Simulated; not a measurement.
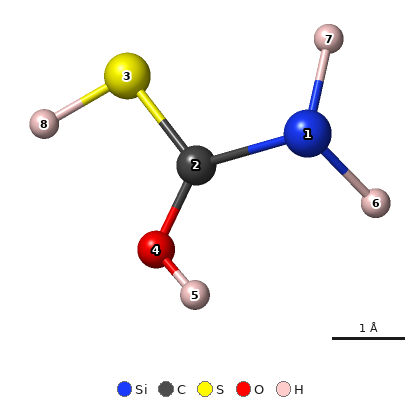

Figure 1. The starting structure (ball-and-stick view, seen at a tilt; atoms are numbered from 1 in the order of the input). Bond lengths as drawn: C–O 1.31 Å, C–S 1.72 Å, C–Si 1.85 Å, H–O 1.00 Å, H–S 1.35 Å and H–Si 1.50 Å.

## Geometry relaxation of CH4OSSi

CH4OSSi, computed with RKS PBE0-D4/def2-TZVP.

Figures and captions count atoms from 1; the log counts them from 0 in places.

Input file
```yaml
crystal:
  periodic: [false, false, false]
  atoms:
    - {symbol: Si, position_ang: [0.587278, 1.331767, -0.427357]}
    - {symbol: C, position_ang: [-0.901362, 0.238632, -0.300907]}
    - {symbol: S, position_ang: [-2.457267, 0.909886, -0.617958]}
    - {symbol: O, position_ang: [-0.927798, -0.975775, 0.190208]}
    - {symbol: H, position_ang: [-0.012986, -1.235001, 0.491777]}
    - {symbol: H, position_ang: [1.499448, 0.462665, -1.247978]}
    - {symbol: H, position_ang: [0.077664, 2.399690, -1.342255]}
    - {symbol: H, position_ang: [-3.170677, 0.012769, 0.094883]}
basis:
  gaussian: {orbitals: def2-TZVP}
hamiltonian: {xc: pbe0, dispersion: d4}
relax: {f_tol: 0.005, max_steps: 200}
```

Launch command:
```bash
dft run in.yaml --threads 8 --pin off --events-out ev --progress --plain --max-ram 19148MiB
```

What the program printed
```
Functional definition: PBE0
  name "PBE0"
  cite "Adamo & Barone, J. Chem. Phys. 110, 6158 (1999) doi:10.1063/1.478522"
  cite "Perdew, Burke & Ernzerhof, Phys. Rev. Lett. 77, 3865 (1996) doi:10.1103/PhysRevLett.77.3865"
  parent pbe
  parameter a = 0.25
  parameter kappa = 0.804
  parameter beta = 0.06672455060314922
  exchange = (1 - a)*pbe_x(kappa = kappa, mu = beta*pi^2/3) + a*exact_x
  correlation = pbe_c(beta = beta)
1046 factors; their error is unknown
mean field evaluation 1: about -21847.1461 eV, gradient 4.5e1 eV
mean field evaluation 2: about -21837.8262 eV, gradient 7.7e1 eV
mean field evaluation 4: about -21851.2611 eV, gradient 4.4e0 eV
mean field evaluation 8: about -21851.3281 eV, gradient 1.6e-1 eV
mean field evaluation 16: about -21851.3900 eV, gradient 9.3e-5 eV
mean field -21851.39004208 eV, -803.0237726424 hartree, gradient 2.8e-5 eV, S^2 0.000000; 0 other end points of the search recorded, 0 dependent functions left out
the calculation of the forces begins
reference -21851.39007047 eV, -803.0237736855 hartree; 24, 24 occupied and 136, 136 virtual orbitals, 1046 factors
relax step   1: F+E_penalty+E_count = -21851.55596921 eV  Δ(F+E_penalty+E_count) = +0.000e0 eV  max|allowed force component| = 1.212e0 eV/Å  Δτ_max = 0.0000 Å  (29 SCF iters, accepted)
these checks for a lower state are left out or cut short: starts, cluster_reference, orbital_swaps, neighbouring_geometries, increment
1046 factors; their error is unknown
mean field -21851.44082163 eV, -803.0256387562 hartree, gradient 1.2e-5 eV, S^2 0.000000; 0 other end points of the search recorded, 0 dependent functions left out
[... from here on the field's lines of each further geometry are left out, up to the last ...]
relax step   2: F+E_penalty+E_count = -21851.60678051 eV  Δ(F+E_penalty+E_count) = -5.081e-2 eV  max|allowed force component| = 6.631e-1 eV/Å  Δτ_max = 0.0872 Å  (32 SCF iters, accepted)
relax step   3: F+E_penalty+E_count = -21851.63394678 eV  Δ(F+E_penalty+E_count) = -2.717e-2 eV  max|allowed force component| = 2.213e-1 eV/Å  Δτ_max = 0.1359 Å  (32 SCF iters, accepted)
relax step   4: F+E_penalty+E_count = -21851.63527869 eV  Δ(F+E_penalty+E_count) = -1.332e-3 eV  max|allowed force component| = 2.609e-1 eV/Å  Δτ_max = 0.0387 Å  (32 SCF iters, accepted)
relax step   5: F+E_penalty+E_count = -21851.64348496 eV  Δ(F+E_penalty+E_count) = -8.206e-3 eV  max|allowed force component| = 1.258e-1 eV/Å  Δτ_max = 0.0312 Å  (33 SCF iters, accepted)
relax step   6: F+E_penalty+E_count = -21851.64448350 eV  Δ(F+E_penalty+E_count) = -9.985e-4 eV  max|allowed force component| = 8.477e-2 eV/Å  Δτ_max = 0.0147 Å  (33 SCF iters, accepted)
relax step   7: F+E_penalty+E_count = -21851.64541507 eV  Δ(F+E_penalty+E_count) = -9.316e-4 eV  max|allowed force component| = 4.290e-2 eV/Å  Δτ_max = 0.0256 Å  (33 SCF iters, accepted)
relax step   8: F+E_penalty+E_count = -21851.64600668 eV  Δ(F+E_penalty+E_count) = -5.916e-4 eV  max|allowed force component| = 5.185e-2 eV/Å  Δτ_max = 0.0256 Å  (33 SCF iters, accepted)
relax step   9: F+E_penalty+E_count = -21851.64630485 eV  Δ(F+E_penalty+E_count) = -2.982e-4 eV  max|allowed force component| = 3.709e-2 eV/Å  Δτ_max = 0.0205 Å  (33 SCF iters, accepted)
relax step  10: F+E_penalty+E_count = -21851.64642172 eV  Δ(F+E_penalty+E_count) = -1.169e-4 eV  max|allowed force component| = 2.603e-2 eV/Å  Δτ_max = 0.0116 Å  (34 SCF iters, accepted)
relax step  11: F+E_penalty+E_count = -21851.64636499 eV  Δ(F+E_penalty+E_count) = +5.673e-5 eV  max|allowed force component| = 3.953e-2 eV/Å  Δτ_max = 0.0038 Å  (34 SCF iters, rejected (line search))
relax step  12: F+E_penalty+E_count = -21851.64646114 eV  Δ(F+E_penalty+E_count) = -3.941e-5 eV  max|allowed force component| = 1.097e-2 eV/Å  Δτ_max = 0.0019 Å  (36 SCF iters, accepted)
relax step  13: F+E_penalty+E_count = -21851.64646132 eV  Δ(F+E_penalty+E_count) = -1.829e-7 eV  max|allowed force component| = 9.273e-3 eV/Å  Δτ_max = 0.0003 Å  (35 SCF iters, accepted)
relax step  14: F+E_penalty+E_count = -21851.64645754 eV  Δ(F+E_penalty+E_count) = +3.778e-6 eV  max|allowed force component| = 1.189e-2 eV/Å  Δτ_max = 0.0020 Å  (35 SCF iters, rejected (line search))
relax step  15: F+E_penalty+E_count = -21851.64646558 eV  Δ(F+E_penalty+E_count) = -4.257e-6 eV  max|allowed force component| = 5.413e-3 eV/Å  Δτ_max = 0.0010 Å  (35 SCF iters, accepted)
relax step  16: F+E_penalty+E_count = -21851.64646380 eV  Δ(F+E_penalty+E_count) = +1.777e-6 eV  max|allowed force component| = 3.280e-3 eV/Å  Δτ_max = 0.0025 Å  (35 SCF iters, rejected (line search))
the calculation of the forces begins
reference -21851.48107726 eV, -803.0271181235 hartree; 24, 24 occupied and 136, 136 virtual orbitals, 1046 factors
relax step  17: F+E_penalty+E_count = -21851.64646911 eV  Δ(F+E_penalty+E_count) = -3.537e-6 eV  max|allowed force component| = 1.229e-3 eV/Å  Δτ_max = 0.0010 Å  (36 SCF iters, accepted)
```

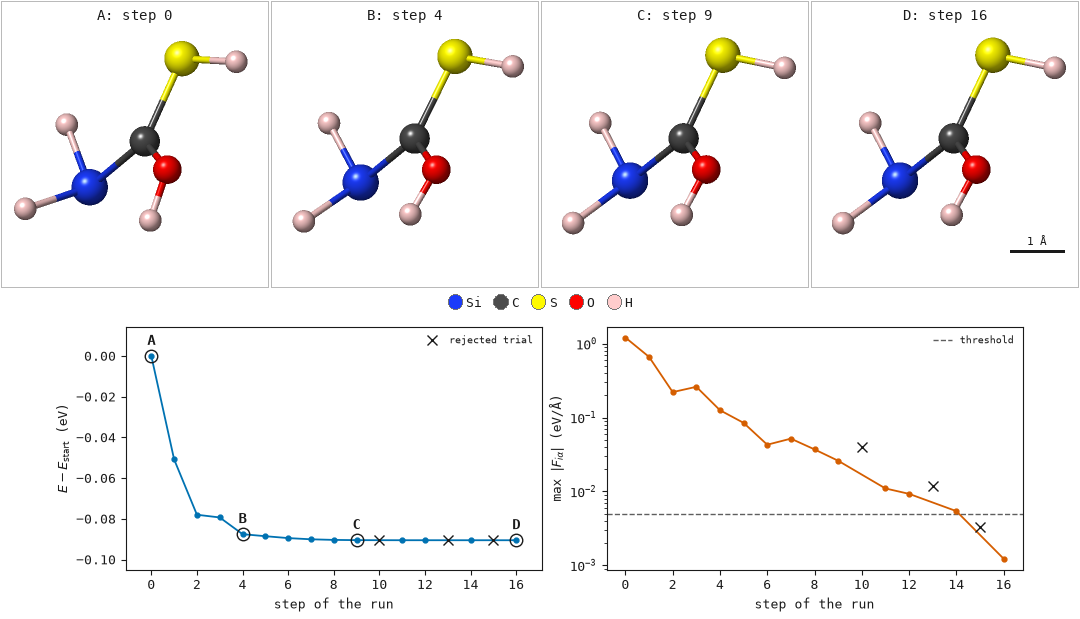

Figure 2. Frames of the relaxation (ball-and-stick view, seen at an oblique angle) above the curves, on which the letters mark them (the first geometry is step 0 here and step 1 in the log).

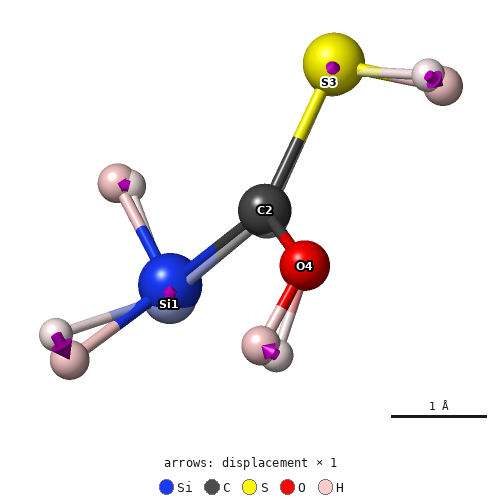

Figure 3. Start (faint) and end (solid) with the displacements as pink arrows, at true length (ball-and-stick view, seen at an oblique angle). The two geometries are laid on each other by the best rigid fit. Over 16 geometry steps the energy falls by 0.090 eV. The largest force component goes from 1.2 to 0.0012 eV/Å. The line search rejected the trial steps at points 10, 13, 15 (counted from 0) and went back. The atom that moves furthest after the best rigid fit is H6 (0.31 Å). By element the largest moves are H 0.31 Å, Si 0.13 Å, S 0.12 Å, C 0.06 Å, O 0.03 Å. Among the contacts that change: Si1–C2 1.851 → 1.795 Å, C2–O4 1.310 → 1.343 Å, O4–H5 0.998 → 0.966 Å, Si1–H6 1.504 → 1.494 Å. Among the angles that change: C2–Si1–H7 100.9° → 107.7°, C2–Si1–H6 100.6° → 107.0°, H6–Si1–H7 106.6° → 112.9°. (Atoms are counted from 1 in the order of the input.)

```
1046 factors; their error is unknown
mean field -21851.48104895 eV, -803.0271170831 hartree, gradient 2.2e-5 eV, S^2 0.000000; 1 other end points of the search recorded, 0 dependent functions left out
the calculation of the forces begins
reference -21851.48107726 eV, -803.0271181235 hartree; 24, 24 occupied and 136, 136 virtual orbitals, 1046 factors
Total energy: -21851.64649743 eV, -803.0331972024 hartree
Atom 0 at     0.485187     1.331000    -0.496704 Å, force     0.000762    -0.000013     0.000038 eV/Å
Atom 1 at    -0.934102     0.241673    -0.351881 Å, force    -0.001229     0.000055    -0.000652 eV/Å
Atom 2 at    -2.531841     0.831611    -0.652861 Å, force     0.000496    -0.000273     0.000401 eV/Å
Atom 3 at    -0.921622    -0.996631     0.167596 Å, force     0.000314     0.000376    -0.000287 eV/Å
Atom 4 at    -0.007047    -1.282105     0.288379 Å, force     0.000245    -0.000000     0.000320 eV/Å
Atom 5 at     1.630867     0.494733    -0.964862 Å, force    -0.000046    -0.000207     0.000111 eV/Å
Atom 6 at     0.130009     2.412567    -1.451201 Å, force    -0.000227     0.000043     0.000089 eV/Å
Atom 7 at    -3.157150     0.111784     0.301948 Å, force    -0.000314     0.000018    -0.000020 eV/Å
Dipole moment:     0.002204    -0.285300     0.158863 e Å
```

Trajectory as extended XYZ (Å, eV, eV/Å), 17 frames, from step=1 to step=17
```
8
Properties=species:S:1:pos:R:3:forces:R:3 step=1 energy=-21851.55597
Si    0.5873    1.3318   -0.4274   -0.2628  -0.2280  -0.0324
C    -0.9014    0.2386   -0.3009    0.3341   1.2121  -0.4164
S    -2.4573    0.9099   -0.6180    0.0342  -0.1852   0.0056
O    -0.9278   -0.9758    0.1902    1.1438  -1.1435   0.8372
H    -0.0130   -1.2350    0.4918   -1.2083   0.3282  -0.5695
H     1.4994    0.4627   -1.2480    0.0131  -0.0285   0.1214
H     0.0777    2.3997   -1.3423   -0.0125   0.0037   0.0082
H    -3.1707    0.0128    0.0949   -0.0417   0.0411   0.0459
8
Properties=species:S:1:pos:R:3:forces:R:3 step=2 energy=-21851.60678
Si    0.5736    1.3436   -0.4270   -0.2978  -0.1871  -0.0798
C    -0.9037    0.2515   -0.3071    0.1962   0.6631  -0.1649
S    -2.4712    0.8847   -0.6420    0.0014  -0.0982   0.0802
O    -0.9190   -0.9661    0.2061    0.5907  -0.6252   0.2902
H     0.0001   -1.2438    0.4060   -0.6082   0.1703  -0.1741
H     1.5200    0.4427   -1.1725    0.0132   0.0398   0.0854
H     0.0704    2.3931   -1.3675    0.0663  -0.0156  -0.0140
H    -3.1759    0.0388    0.1445    0.0382   0.0529  -0.0230
8
Properties=species:S:1:pos:R:3:forces:R:3 step=3 energy=-21851.63395
Si    0.5339    1.3627   -0.4332   -0.0669  -0.1583  -0.2213
C    -0.9202    0.2682   -0.3150    0.1124   0.0534  -0.0460
S    -2.5043    0.8732   -0.6188   -0.1085  -0.0616   0.0981
O    -0.9132   -0.9757    0.1742   -0.0211   0.0610   0.0339
H     0.0014   -1.2519    0.3151    0.0353  -0.0290  -0.0119
H     1.5682    0.4458   -1.0454   -0.1079   0.1206   0.1208
H     0.1079    2.3772   -1.4525    0.0516  -0.0639   0.1141
H    -3.1793    0.0451    0.2160    0.1051   0.0778  -0.0879
8
Properties=species:S:1:pos:R:3:forces:R:3 step=4 energy=-21851.63528
Si    0.5152    1.3459   -0.4524    0.0079   0.0588  -0.1603
C    -0.9314    0.2614   -0.3511    0.0687   0.2315   0.2543
S    -2.5214    0.8751   -0.6021   -0.1059  -0.0026  -0.1061
O    -0.9122   -0.9592    0.1853   -0.1153  -0.2609  -0.0436
H     0.0045   -1.2408    0.2930    0.0558  -0.0406   0.0090
H     1.5782    0.4453   -1.0080    0.0023   0.0221   0.0197
H     0.1306    2.3822   -1.4554    0.0463  -0.0092   0.0113
H    -3.1693    0.0348    0.2311    0.0402   0.0009   0.0156
8
Properties=species:S:1:pos:R:3:forces:R:3 step=5 energy=-21851.64349
Si    0.5088    1.3520   -0.4651   -0.0306  -0.0214  -0.0527
C    -0.9365    0.2724   -0.3305    0.1258   0.0570   0.0043
S    -2.5311    0.8673   -0.6046   -0.0666   0.0030  -0.0167
O    -0.9133   -0.9660    0.1769   -0.0758  -0.0396   0.0017
H     0.0045   -1.2493    0.2706    0.0436  -0.0282   0.0137
H     1.5884    0.4456   -0.9785   -0.0324   0.0394   0.0153
H     0.1419    2.3860   -1.4749    0.0231  -0.0192   0.0264
H    -3.1683    0.0367    0.2465    0.0129   0.0091   0.0082
8
Properties=species:S:1:pos:R:3:forces:R:3 step=6 energy=-21851.64448
Si    0.5027    1.3515   -0.4698   -0.0084  -0.0228  -0.0332
C    -0.9379    0.2713   -0.3327    0.0848  -0.0112  -0.0005
S    -2.5352    0.8605   -0.6107   -0.0479   0.0025  -0.0031
O    -0.9151   -0.9694    0.1751   -0.0266   0.0131  -0.0106
H     0.0032   -1.2545    0.2664    0.0071  -0.0107   0.0121
H     1.5920    0.4523   -0.9693   -0.0133   0.0229   0.0130
H     0.1492    2.3894   -1.4775    0.0016  -0.0037   0.0187
H    -3.1646    0.0435    0.2590    0.0028   0.0098   0.0036
8
Properties=species:S:1:pos:R:3:forces:R:3 step=7 energy=-21851.64541
Si    0.4960    1.3467   -0.4802   -0.0162  -0.0235  -0.0062
C    -0.9386    0.2653   -0.3402    0.0361  -0.0429   0.0064
S    -2.5394    0.8493   -0.6234   -0.0181  -0.0051   0.0153
O    -0.9186   -0.9755    0.1727    0.0269   0.0331  -0.0200
H    -0.0007   -1.2630    0.2672   -0.0271   0.0052   0.0094
H     1.6043    0.4640   -0.9600    0.0008   0.0098   0.0023
H     0.1514    2.3981   -1.4740   -0.0064   0.0040   0.0050
H    -3.1600    0.0596    0.2783    0.0040   0.0196  -0.0124
8
Properties=species:S:1:pos:R:3:forces:R:3 step=8 energy=-21851.64601
Si    0.4904    1.3392   -0.4879    0.0110   0.0123  -0.0110
C    -0.9366    0.2563   -0.3468   -0.0351  -0.0519   0.0072
S    -2.5385    0.8397   -0.6383    0.0020  -0.0195   0.0364
O    -0.9211   -0.9835    0.1699    0.0407   0.0152  -0.0123
H    -0.0047   -1.2713    0.2762   -0.0307   0.0090   0.0044
H     1.6162    0.4780   -0.9612    0.0073  -0.0016   0.0036
H     0.1456    2.4055   -1.4640   -0.0079   0.0060   0.0033
H    -3.1570    0.0808    0.2924    0.0129   0.0305  -0.0314
8
Properties=species:S:1:pos:R:3:forces:R:3 step=9 energy=-21851.64630
Si    0.4875    1.3343   -0.4954   -0.0202  -0.0133   0.0027
C    -0.9355    0.2468   -0.3524   -0.0103  -0.0012   0.0069
S    -2.5362    0.8335   -0.6480    0.0014  -0.0266   0.0371
O    -0.9228   -0.9916    0.1677    0.0322   0.0030  -0.0059
H    -0.0077   -1.2786    0.2846   -0.0213   0.0086  -0.0014
H     1.6274    0.4888   -0.9616    0.0013   0.0018  -0.0025
H     0.1379    2.4124   -1.4564   -0.0017  -0.0030   0.0001
H    -3.1563    0.0990    0.3018    0.0185   0.0306  -0.0370
8
Properties=species:S:1:pos:R:3:forces:R:3 step=10 energy=-21851.64642
Si    0.4853    1.3306   -0.4965    0.0187   0.0160  -0.0069
C    -0.9336    0.2424   -0.3525   -0.0260  -0.0085   0.0011
S    -2.5318    0.8321   -0.6531   -0.0101  -0.0194   0.0249
O    -0.9217   -0.9960    0.1663    0.0053  -0.0125   0.0065
H    -0.0074   -1.2816    0.2898   -0.0043   0.0032  -0.0031
H     1.6307    0.4941   -0.9653   -0.0012   0.0014   0.0013
H     0.1297    2.4124   -1.4507    0.0019   0.0000   0.0017
H    -3.1569    0.1105    0.3025    0.0158   0.0198  -0.0254
8
Properties=species:S:1:pos:R:3:forces:R:3 step=11 energy=-21851.64637 accepted=F
Si    0.4840    1.3293   -0.4985    0.0125   0.0222   0.0005
C    -0.9348    0.2414   -0.3523   -0.0001   0.0072   0.0044
S    -2.5323    0.8351   -0.6507    0.0006  -0.0395   0.0200
O    -0.9211   -0.9964    0.1685   -0.0309  -0.0002  -0.0070
H    -0.0066   -1.2821    0.2877    0.0089   0.0003  -0.0009
H     1.6325    0.4957   -0.9631    0.0018  -0.0070  -0.0033
H     0.1304    2.4121   -1.4521   -0.0001  -0.0003   0.0005
H    -3.1577    0.1097    0.3010    0.0074   0.0174  -0.0142
8
Properties=species:S:1:pos:R:3:forces:R:3 step=12 energy=-21851.64646
Si    0.4854    1.3309   -0.4968   -0.0064  -0.0036   0.0029
C    -0.9342    0.2416   -0.3512    0.0071   0.0052  -0.0110
S    -2.5319    0.8313   -0.6535    0.0007  -0.0058   0.0094
O    -0.9214   -0.9970    0.1675   -0.0054   0.0018   0.0028
H    -0.0069   -1.2822    0.2889    0.0033   0.0000   0.0001
H     1.6308    0.4949   -0.9658    0.0002  -0.0014   0.0007
H     0.1302    2.4130   -1.4507   -0.0014  -0.0001   0.0003
H    -3.1577    0.1121    0.3019    0.0019   0.0039  -0.0052
8
Properties=species:S:1:pos:R:3:forces:R:3 step=13 energy=-21851.64646
Si    0.4854    1.3310   -0.4969   -0.0061  -0.0038   0.0030
C    -0.9342    0.2417   -0.3513    0.0093   0.0004  -0.0085
S    -2.5318    0.8313   -0.6535   -0.0005  -0.0052   0.0088
O    -0.9214   -0.9970    0.1675   -0.0062   0.0040   0.0017
H    -0.0070   -1.2825    0.2890    0.0028   0.0019  -0.0007
H     1.6309    0.4950   -0.9657    0.0002  -0.0013   0.0006
H     0.1302    2.4130   -1.4508   -0.0013   0.0003   0.0000
H    -3.1576    0.1122    0.3019    0.0019   0.0037  -0.0049
8
Properties=species:S:1:pos:R:3:forces:R:3 step=14 energy=-21851.64646 accepted=F
Si    0.4853    1.3313   -0.4962   -0.0020  -0.0030  -0.0004
C    -0.9342    0.2416   -0.3529    0.0013   0.0061   0.0119
S    -2.5320    0.8318   -0.6521   -0.0006   0.0055  -0.0101
O    -0.9214   -0.9961    0.1677   -0.0015  -0.0028  -0.0044
H    -0.0066   -1.2812    0.2880    0.0022  -0.0020   0.0011
H     1.6300    0.4937   -0.9644    0.0021   0.0005  -0.0018
H     0.1304    2.4124   -1.4514    0.0006   0.0005  -0.0019
H    -3.1571    0.1111    0.3018   -0.0020  -0.0049   0.0055
8
Properties=species:S:1:pos:R:3:forces:R:3 step=15 energy=-21851.64647
Si    0.4853    1.3307   -0.4973    0.0012   0.0008   0.0000
C    -0.9339    0.2415   -0.3519   -0.0027  -0.0008   0.0013
S    -2.5316    0.8314   -0.6532   -0.0010   0.0021  -0.0014
O    -0.9219   -0.9966    0.1684    0.0054  -0.0021  -0.0019
H    -0.0074   -1.2826    0.2886   -0.0025   0.0010   0.0009
H     1.6315    0.4950   -0.9653   -0.0021   0.0013   0.0002
H     0.1295    2.4132   -1.4506    0.0012  -0.0022   0.0001
H    -3.1572    0.1121    0.3018    0.0005  -0.0001   0.0009
8
Properties=species:S:1:pos:R:3:forces:R:3 step=16 energy=-21851.64646 accepted=F
Si    0.4850    1.3313   -0.4971    0.0033  -0.0006   0.0011
C    -0.9342    0.2420   -0.3518   -0.0005  -0.0019  -0.0016
S    -2.5320    0.8323   -0.6516   -0.0025   0.0001  -0.0019
O    -0.9219   -0.9966    0.1671    0.0024   0.0017   0.0016
H    -0.0074   -1.2824    0.2876   -0.0003   0.0004  -0.0005
H     1.6316    0.4951   -0.9633   -0.0023   0.0001  -0.0006
H     0.1303    2.4121   -1.4527   -0.0004  -0.0003   0.0015
H    -3.1571    0.1109    0.3021    0.0004   0.0006   0.0003
8
Properties=species:S:1:pos:R:3:forces:R:3 step=17 energy=-21851.64647
Si    0.4852    1.3310   -0.4967    0.0008   0.0000   0.0000
C    -0.9341    0.2417   -0.3519   -0.0012   0.0001  -0.0007
S    -2.5318    0.8316   -0.6529    0.0005  -0.0003   0.0004
O    -0.9216   -0.9966    0.1676    0.0003   0.0004  -0.0003
H    -0.0070   -1.2821    0.2884    0.0002   0.0000   0.0003
H     1.6309    0.4947   -0.9649    0.0000  -0.0002   0.0001
H     0.1300    2.4126   -1.4512   -0.0002   0.0000   0.0001
H    -3.1572    0.1118    0.3019   -0.0003   0.0000   0.0000
```

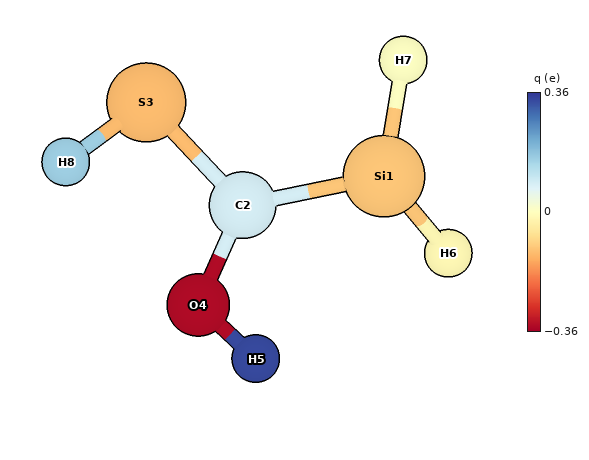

Figure 4. Mulliken charges, as the colour of each atom (ball-and-stick view, seen on its broad side; atoms are numbered from 1 in the order of the input; Mulliken charges depend strongly on the basis). By element: Si −0.11, C +0.09, S −0.12, O −0.34 and H −0.02 to +0.34 e.

Summary

| quantity | value |
| --- | --- |
| outcome | converged |
| total energy | −21851.6465 eV |
| mean-field energy | −21851.4811 eV |
| dispersion energy | −0.1654 eV |
| SCF solution under orbital rotations | stable |
| largest force (length of the vector) at the end | 0.001 eV/Å |
| dipole moment | 1.57 D |
| hardware | 8 threads of AMD EPYC, 31 GiB of memory available, shared host |
| wall time | 8 s (CPU time 50 s) |
| peak memory | 0.54 GiB |
